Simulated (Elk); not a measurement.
# CeCl3: spin-resolved bands and density of states

Wanted: the exchange-split electronic structure of CeCl3.

Program: Elk 11.2.3 (patched build). Level of theory: PBE with U = 6.00 eV on Ce f; all-electron APW+lo, Dirac cores, scalar-relativistic bands. Results are calculated unless marked as measured.

## (1) The structure

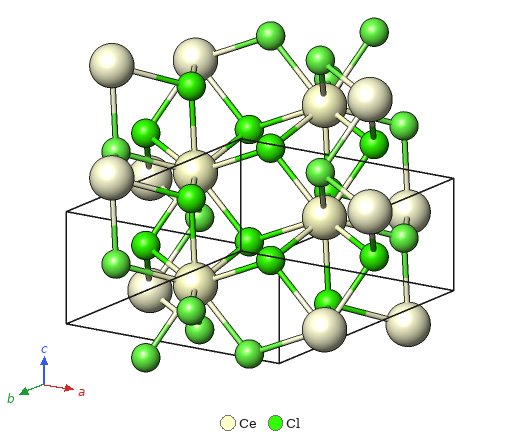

The cell as given, from a free direction (cerium light yellow, chlorine green). 1×1×2 cells are drawn. Some periodic images of atoms are drawn too.

The cell comes from a database of computed structures and need not be the stable phase.

## (2) The magnetic state

Bands and densities of states are read from a converged potential, so the magnetic state comes first.

This is the lowest of the starts that converged (ferro ++).

Moments are seeded by fields in the spheres (the last three columns under atoms), set against the wanted direction and reduced each loop.

elk.in reads:

```
tasks
  0
  33
  73

xctype
  20

rgkmax
  7.0

nempty
  8

swidth
  0.003675

reducebf
  0.6

epsengy
  1e-05

maxscl
  100

lmaxi
  3

spinpol
  .true.

sppath
  './'

avec
  14.18150759553 0.00000000000 0.00000000000
  -7.09075379776 12.28154584172 0.00000000000
  0.00000000000 0.00000000000 8.12207578377

atoms
  2
  'Ce.in'
  2
  0.6666666700 0.3333333300 0.7500000000   0.000000 0.000000 -0.100000
  0.3333333300 0.6666666700 0.2500000000   0.000000 0.000000 -0.100000
  'Cl.in'
  6
  0.9146204500 0.6112852300 0.2500000000   0.000000 0.000000 0.000000
  0.0853795500 0.3887147700 0.7500000000   0.000000 0.000000 0.000000
  0.6112852300 0.6966647800 0.7500000000   0.000000 0.000000 0.000000
  0.3887147700 0.3033352200 0.2500000000   0.000000 0.000000 0.000000
  0.3033352200 0.9146204500 0.7500000000   0.000000 0.000000 0.000000
  0.6966647800 0.0853795500 0.2500000000   0.000000 0.000000 0.000000

ngridk
  4 4 6

dft+u
  1 1
  1 3 0.220496 0.000000

plot3d
  0 0 0
  1 0 0
  0 1 0
  0 0 1
  38 38 22
```

Launch:

```bash
> OMP_NUM_THREADS=8 elk
```

Numbers of over 12 decimals in the logs are rounded to 6 here.

Output:

```text
Warning(init1): few empty states an atom for a second variation :    8.000000000
 they are its basis, with spin, DFT+U, afieldc (12 by default), in Hartree-Fock and RDMFT; 30 and more for pressures
Warning(gndstate): core states of species 1 leak from the muffin-tin :   0.1309408060E-03
Warning(gndstate): forces or DFT+U at lmaxo under 8 : 6
  [figures from our tests cut]: type lmaxo 8 and lmaxapw 10

--- INFO.OUT ---
┌─────────────────────────┐
│ Elk code version 11.2.3 │
└─────────────────────────┘

All units are atomic (Hartree, Bohr, etc.)

┌─────────────────────────────────────────────────┐
│ Ground-state run starting from atomic densities │
└─────────────────────────────────────────────────┘

Lattice vectors :
   14.18150760       0.000000000       0.000000000
  -7.090753798       12.28154584       0.000000000
   0.000000000       0.000000000       8.122075784

Species : 1 (Ce)
 parameters loaded from : Ce.in
 name : cerium
 nuclear charge    :   -58.00000000
 electronic charge :    58.00000000
 atomic mass :    255415.8431
 muffin-tin radius :    2.800000000
 number of radial points in muffin-tin :   1393
 inner part over the whole radius :   0.9900370278E-02
 number on inner part of muffin-tin    :    996
 approximate nuclear radius :   0.9281611070E-04
 number of mesh points to nuclear radius :    506
 atomic positions (lattice), magnetic fields (Cartesian) :
  1 :   0.16666667  0.33333333  0.25000000    0.00000000  0.00000000 -0.10000000
  2 :  -0.16666667 -0.33333333 -0.25000000    0.00000000  0.00000000 -0.10000000

Species : 2 (Cl)
 parameters loaded from : Cl.in
 name : chlorine
 nuclear charge    :   -17.00000000
 electronic charge :    17.00000000
 atomic mass :    64626.86550
 muffin-tin radius :    2.200000000
 number of radial points in muffin-tin :    793
 inner part over the whole radius :   0.9992010025E-02
 number on inner part of muffin-tin    :    555
 approximate nuclear radius :   0.6305718926E-04
 number of mesh points to nuclear radius :    253
 atomic positions (lattice), magnetic fields (Cartesian) :
  1 :   0.41462045 -0.38871477 -0.25000000    0.00000000  0.00000000  0.00000000
  2 :  -0.41462045  0.38871477  0.25000000    0.00000000  0.00000000  0.00000000
  3 :   0.11128523 -0.30333522  0.25000000    0.00000000  0.00000000  0.00000000
  4 :  -0.11128523  0.30333522 -0.25000000    0.00000000  0.00000000  0.00000000
  5 :  -0.19666478 -0.08537955  0.25000000    0.00000000  0.00000000  0.00000000
  6 :   0.19666478  0.08537955 -0.25000000    0.00000000  0.00000000  0.00000000

Total number of atoms per unit cell :    8
Total muffin-tin volume :    451.5180738
 ratio of muffin-tin to unit cell volume :   0.3191777923

Spin treatment :
 spin-polarised
 global magnetic field (Cartesian) :    0.000000000       0.000000000       0.000000000
 collinear magnetisation in z-direction

Number of Bravais lattice symmetries :   24
Number of crystal symmetries         :   12
Crystal has inversion symmetry
Real symmetric eigensolver will be used

k-point grid :      4     4     6
k-point offset :    0.000000000       0.000000000       0.000000000
k-point set is reduced with full crystal symmetry group
Total number of k-points :       16

Muffin-tin radius times maximum |G+k| :    7.000000000
 using average radius
Maximum |G+k| for APW functions       :    2.978723404
Maximum (1/2)|G+k|²                   :    4.436396560
Maximum |G| for potential and density :    12.00000000
Constant for pseudocharge density :    8
 order of it for each species :   15  15
 order of it for pair densities of each species (exact exchange by exxq0 0: 15) :   14   8
Radial integration step length :    1

G-vector grid sizes :     56    56    32
Number of G-vectors :    41299

Maximum angular momentum used for
 APW functions            :    8
 outer part of muffin-tin :    6
 inner part of muffin-tin :    3

Number of empty states         :     64
Total number of valence states :    196
Total number of core states    :    152

Third-order local-orbitals added for an l without core states : T
Total number of local-orbitals :     84

Exchange-correlation functional :     20     0     0
 Perdew-Burke-Ernzerhof, Phys. Rev. Lett. 77, 3865 (1996)
 gradient requirement :    1
 generalised gradient approximation (GGA)

DFT+U calculation
 fully localised limit (FLL)
 see Phys. Rev. B 52, R5467 (1995)
 species : 1 (Ce), l = 3, U =   0.22049600, J =   0.00000000

Smearing type :    3
 Fermi-Dirac
Smearing width :   0.3675000000E-02
Effective electronic temperature (K) :    1160.473216

Mixing type :    3
 Broyden mixing, J. Phys. A: Math. Gen. 17, L317 (1984)

Kohn-Sham potential initialised from atomic data

┌──────────────────────────────┐
│ Self-consistent loop started │
└──────────────────────────────┘

┌─────────────────┐
│ Loop number : 1 │
└─────────────────┘

Energies :
 Fermi                       :     0.158387
 sum of occupied eigenvalues :     -12525.294849286
 electron kinetic            :      21770.978001159
 core electron kinetic       :      21546.096293336
 Coulomb                     :     -41683.940782503
 Coulomb potential           :     -33619.902857084
 nuclear-nuclear             :     -1665.0955606453
 electron-nuclear            :     -46447.073956873
 Hartree                     :      6428.2287350156
 Madelung                    :     -24873.989353961
 xc potential                :     -676.34067991876
 xc effective B-field        :    -0.90537858806574E-02
 external B-field            :      0.000000
 exchange                    :     -577.27550682704
 correlation                 :     -10.408480280789
 DFT+U                       :     0.64950178004868E-03
 electron entropic           :    -0.67340343229835E-02
 total energy                :     -20500.652852985
 (external B-field energy excluded from total)

Density of states at Fermi energy :    150.3824945
 (states/Hartree/unit cell)

Estimated indirect band gap :   0.1093727272E-02
 from k-point 3 to k-point 8
Estimated direct band gap   :   0.2197080267E-02
 at k-point 3

Charges :
 core                        :    152.0000000
 valence                     :    66.00000000
 interstitial                :    13.64605292
 muffin-tins (core leakage)
  species : 1 (Ce)
   atom 1                    :    54.54680658     (  0.1800603192E-03)
   atom 2                    :    54.54680658     (  0.1800603192E-03)
  species : 2 (Cl)
   atom 1                    :    15.87672232     (  0.1491545060E-04)
   atom 2                    :    15.87672232     (  0.1491545060E-04)
   atom 3                    :    15.87672232     (  0.1491545060E-04)
   atom 4                    :    15.87672232     (  0.1491545060E-04)
   atom 5                    :    15.87672232     (  0.1491545060E-04)
   atom 6                    :    15.87672232     (  0.1491545060E-04)
 total in muffin-tins        :    204.3539471
 total calculated charge     :    217.9998629
 total charge                :    218.0000000
 error                       :   0.1371261560E-03

Moments :
 interstitial                :   0.5920978480
 muffin-tins
  species : 1 (Ce)
   atom 1                    :   0.3927903815
   atom 2                    :   0.3927903815
  species : 2 (Cl)
   atom 1                    :   0.8055859856E-02
   atom 2                    :   0.8055859856E-02
   atom 3                    :   0.8055859856E-02
   atom 4                    :   0.8055859856E-02
   atom 5                    :   0.8055859856E-02
   atom 6                    :   0.8055859856E-02
 total in muffin-tins        :   0.8339159222
 total moment                :    1.426013770

[... earlier loops left out ...]

┌──────────────────┐
│ Loop number : 38 │
└──────────────────┘

Energies :
 Fermi                       :     0.157700
 sum of occupied eigenvalues :     -12523.506162144
 electron kinetic            :      21805.823581599
 core electron kinetic       :      21551.841693694
 Coulomb                     :     -41716.413361346
 Coulomb potential           :     -33560.967666269
 nuclear-nuclear             :     -1665.0955606453
 electron-nuclear            :     -46570.848243354
 Hartree                     :      6519.5304426532
 Madelung                    :     -24935.929528212
 xc potential                :     -768.29382209214
 xc effective B-field        :    -0.68255348742941E-01
 external B-field            :      0.000000
 exchange                    :     -579.52994659801
 correlation                 :     -10.434260178771
 DFT+U                       :     0.212540
 electron entropic           :    -0.14700021103463E-09
 total energy                :     -20500.341446974
 (external B-field energy excluded from total)

Density of states at Fermi energy :   0.4724896185E-06
 (states/Hartree/unit cell)

Estimated indirect band gap :   0.1522936211
 from k-point 15 to k-point 5
Estimated direct band gap   :   0.1553976953
 at k-point 15

Charges :
 core                        :    152.0000000
 valence                     :    66.00000000
 interstitial                :    12.88748626
 muffin-tins (core leakage)
  species : 1 (Ce)
   atom 1                    :    55.46131824     (  0.1309408060E-03)
   atom 2                    :    55.46131824     (  0.1309408060E-03)
  species : 2 (Cl)
   atom 1                    :    15.69831287     (  0.1516880690E-04)
   atom 2                    :    15.69831287     (  0.1516880690E-04)
   atom 3                    :    15.69831287     (  0.1516880690E-04)
   atom 4                    :    15.69831287     (  0.1516880690E-04)
   atom 5                    :    15.69831287     (  0.1516880690E-04)
   atom 6                    :    15.69831287     (  0.1516880690E-04)
 total in muffin-tins        :    205.1125137
 total calculated charge     :    217.9999919
 total charge                :    218.0000000
 error                       :   0.8128715820E-05

Moments :
 interstitial                :  -0.4328677783E-01
 muffin-tins
  species : 1 (Ce)
   atom 1                    :  -0.9945871737
   atom 2                    :  -0.9945871737
  species : 2 (Cl)
   atom 1                    :   0.5411177234E-02
   atom 2                    :   0.5411177234E-02
   atom 3                    :   0.5411177234E-02
   atom 4                    :   0.5411177234E-02
   atom 5                    :   0.5411177234E-02
   atom 6                    :   0.5411177234E-02
 total in muffin-tins        :   -1.956707284
 total moment                :   -1.999994062

┌──────────────────────────────┐
│ Self-consistent loop stopped │
└──────────────────────────────┘

Warning : core states of species 1 leak from the muffin-tin :   0.1309408060E-03

Warning : forces or DFT+U at lmaxo under 8 : 6

Wrote STATE.OUT
```

The job ended after 4.5 min (8 threads of Arm Neoverse V2, shared host; peak memory 1.4 GiB; 31 min of CPU time).

Spin moment in the muffin-tin sphere by atom:

| atom | spin moment in the muffin-tin sphere (μB) |
| --- | --- |
| Ce1 | -0.995 |
| Ce2 | -0.995 |
| Cl3 | 0.005 |
| Cl4 | 0.005 |
| Cl5 | 0.005 |
| Cl6 | 0.005 |
| Cl7 | 0.005 |
| Cl8 | 0.005 |

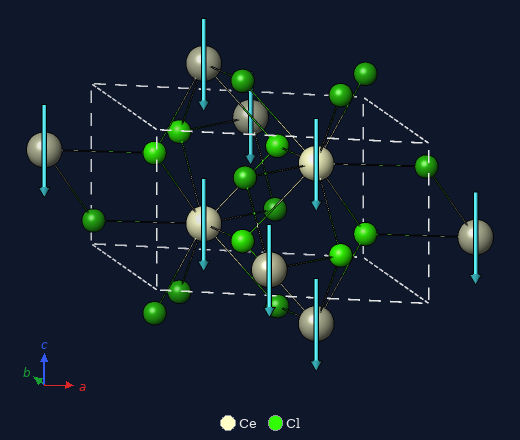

Spin moment in the muffin-tin sphere as arrows, the longest 0.995 μB. Up and down stand for the sign. Arrows give size and sign along the axis of quantisation, drawn up and down the page. Some periodic images of atoms are drawn too.

This step gave:

- density of states at the Fermi level: 1.74e-8 states/eV/cell
- moment between the spheres: -0.04329 μB
- magnetization: -2.000 μB
- final state: ferromagnetic

The seeded moments ended reversed as a whole, which leaves the pattern as it was.

## (3) Bands and density of states

The potential is kept. Point names follow a standard table for this cell's lattice and can differ from other conventions. The density of states is interpolated from the levels on the mesh (so its value at the Fermi level can differ from the smeared one of the ground-state run), and the bands are solved anew along a path of special points.

elk.in: that of step 2 with these lines changed.

```diff
@@ -1,5 +1,5 @@
 tasks
-  0
-  33
-  73
+  10
+  20
+  15
 
@@ -44,4 +44,4 @@
   2
-  0.6666666700 0.3333333300 0.7500000000   0.000000 0.000000 -0.100000
-  0.3333333300 0.6666666700 0.2500000000   0.000000 0.000000 -0.100000
+  0.6666666700 0.3333333300 0.7500000000   0.000000 0.000000 -0.000100
+  0.3333333300 0.6666666700 0.2500000000   0.000000 0.000000 -0.000100
   'Cl.in'
@@ -62,7 +62,14 @@
 
-plot3d
-  0 0 0
-  1 0 0
-  0 1 0
-  0 0 1
-  38 38 22
+wplot
+  300 60 1
+  -0.35000 0.25000
+
+plot1d
+  7 84
+  0.00000000 0.00000000 0.00000000
+  0.50000000 0.00000000 0.00000000
+  0.33333333 0.33333333 0.00000000
+  0.00000000 0.00000000 0.00000000
+  0.00000000 0.00000000 0.50000000
+  0.50000000 0.00000000 0.50000000
+  0.33333333 0.33333333 0.50000000
```

Launch:

```bash
> OMP_NUM_THREADS=8 elk
```

Output:

```text
┌─────────────────────────────────┐
│ Elk code version 11.2.3 started │
└─────────────────────────────────┘

Info(readinput): the functional depends on the density's gradient
 muffin-tin radial points multiplied by    2.00000
 (not where nrmtscf is given)

┌───────────────────┐
│ Current task : 10 │
└───────────────────┘

Info(findsymcrys): atomic basis shift (lattice) :
  0.5000000000       0.000000000      0.5000000000
See GEOMETRY.OUT for new atomic positions

Info(writedos):
 Total density of states written to TDOS.OUT

 Partial density of states written to PDOS_Sss_Aaaaa.OUT
 for all species and atoms

 Spin-quantisation axis :    0.000000000       0.000000000       1.000000000

 Eigenvalues of a random matrix symmetrised with the site
 symmetries in the Yₗₘ basis written to ELMIREP.OUT for all
 species and atoms. Degenerate eigenvalues correspond to
 irreducible representations of each site symmetry group

 Interstitial density of states written to IDOS.OUT

 Fermi energy is at zero in plots

 DOS units are states/Hartree/unit cell

┌───────────────────┐
│ Current task : 20 │
└───────────────────┘

Info(bandstr):
 Band structure plot written to BAND.OUT

 Fermi energy is at zero in plot

 Vertex location lines written to BANDLINES.OUT

┌───────────────────┐
│ Current task : 15 │
└───────────────────┘

Warning(init1): few empty states an atom for a second variation :    8.000000000
 they are its basis, with spin, DFT+U, afieldc (12 by default), in Hartree-Fock and RDMFT; 30 and more for pressures

Info(writelsj):
 muffin-tin L, S and J expectation values written to LSJ.OUT

┌──────────────────┐
│ Elk code stopped │
└──────────────────┘
```

Run time: 46 s. Hardware: 8 threads; peak memory 1.9 GiB; 4.7 min of CPU time.

Electronic bands along the path, in eV, zero at the Fermi level; # counts the bands kept:

| point | up #16 | up #17 | up #18 | up #19 | down #19 | down #20 | down #21 | down #22 |
| --- | --- | --- | --- | --- | --- | --- | --- | --- |
| Γ | -2.39 | -2.28 | -2.28 | 2.15 | -2.29 | -2.29 | 2.10 | 2.35 |
| M | -2.84 | -2.53 | -2.26 | 2.45 | -2.45 | -2.23 | 2.25 | 2.28 |
| K | -2.64 | -2.39 | -2.39 | 2.51 | -2.39 | -2.39 | 2.25 | 2.33 |
| Γ | -2.39 | -2.28 | -2.28 | 2.15 | -2.29 | -2.29 | 2.10 | 2.35 |
| A | -2.73 | -2.73 | -2.73 | 2.43 | -2.26 | -2.26 | 2.18 | 2.18 |
| L | -2.69 | -2.51 | -2.51 | 2.43 | -2.05 | -2.05 | 2.17 | 2.21 |
| H | -2.62 | -2.55 | -2.55 | 2.43 | -2.05 | -2.05 | 2.18 | 2.22 |

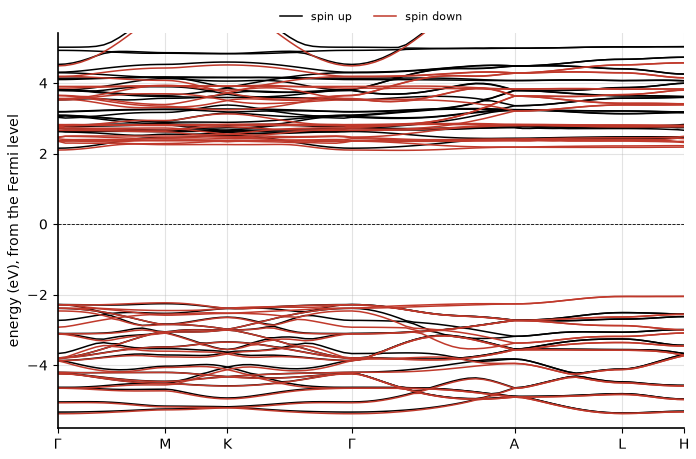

Electronic bands along the path; the two colours are the two spins.

The density of states has structure finer than the step of the table below, so its rows give means over 1 eV, whole bins alone (the curve runs from -9.52 to 6.75 eV). Peaks (eV: height): up 2.7: 21.0, 3.2: 16.0, 4.1: 14.8, 5.0: 11.5; down -3.4: 10.6, 2.4: 22.3, 2.8: 20.8, 3.9: 15.0; Ce1 f up 2.7: 8.56, 3.2: 5.49, 4.1: 4.64, 5.0: 4.90; Ce1 f down -2.2: 1.62, 2.4: 9.51, 2.8: 8.08, 3.9: 4.38; Cl3 p up -3.7: 0.881, -3.4: 1.08, -3.0: 1.18, -2.7: 0.999.

Table of density of states by energy, zero at the Fermi level; means over each step; values in states/eV/cell:

| energy (eV) | up | down | Ce1 f up | Ce1 f down | Cl3 p up | Cl3 p down |
| --- | --- | --- | --- | --- | --- | --- |
| -6 | 5.8e-4 | 0.00124 | 0 | 0 | 5.4e-5 | 1.1e-4 |
| -5 | 4.41 | 4.52 | 0.00474 | 0.0113 | 0.422 | 0.431 |
| -4 | 5.67 | 5.82 | 0.0180 | 0.0704 | 0.606 | 0.608 |
| -3 | 6.70 | 7.22 | 0.0254 | 0.440 | 0.797 | 0.755 |
| -2 | 1.22 | 2.43 | 0.00304 | 0.506 | 0.155 | 0.179 |
| -1 | 0 | 0 | 0 | 0 | 0 | 0 |
| 0 | 0 | 0 | 0 | 0 | 0 | 0 |
| 1 | 0 | 0 | 0 | 0 | 0 | 0 |
| 2 | 1.64 | 5.90 | 0.542 | 2.43 | 0.00684 | 0.0117 |
| 3 | 11.0 | 8.11 | 3.75 | 2.23 | 0.0295 | 0.0354 |
| 4 | 8.00 | 7.41 | 1.48 | 1.10 | 0.0950 | 0.111 |
| 5 | 3.40 | 0.693 | 0.901 | 0.00534 | 0.0399 | 0.0167 |
| 6 | 0.451 | 0.490 | 0.0127 | 0.00262 | 0.00740 | 0.00819 |

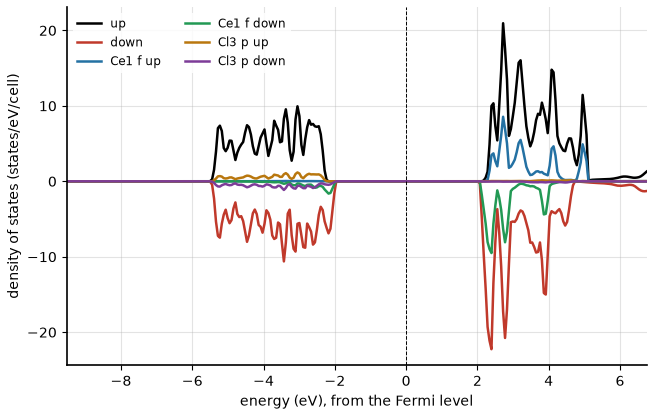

Density of states against energy. Down spins are drawn negative.

## (4) Outcome

```json
{
 "state": "ferromagnetic",
 "largest moment": "0.995 μB"
}
```

Right at the Fermi level (the table gives means over its steps) the density of states is 0 states/eV a cell for spin up and 0 for spin down: a gap in both channels. Within the window shown, the centres of the Ce1 f states of the two spins lie 1.4 eV apart, a rough measure of the splitting of the spins, to which the U adds. The state is the lowest of the starts that converged. These are Kohn–Sham levels without spin–orbit coupling. Open f shells have many stationary orbital fillings, so the state need not be the lowest, and spin-only moments miss the orbital part. With a GGA and lmaxo under 10 this build's totals carry angular errors that reach some ten meV an atom in oxides, so smaller differences are in doubt.

[Logs and program files are shortened in this print: banners, set-up blocks, solver, clock and traceback lines can be left out without a mark of their own.]

[Logs are printed without paths, hosts, clocks, repeated set-up lines and the standing remarks that a program may print on its own settings, such as how far it seeks lower states.]

[Hosts, paths, dates, database ids (printed as entryN), source tags and the programs' standing remarks are cut or masked in the printed files.]

[Where a cell is said to come from a database of computed structures, the database is the Materials Project.]
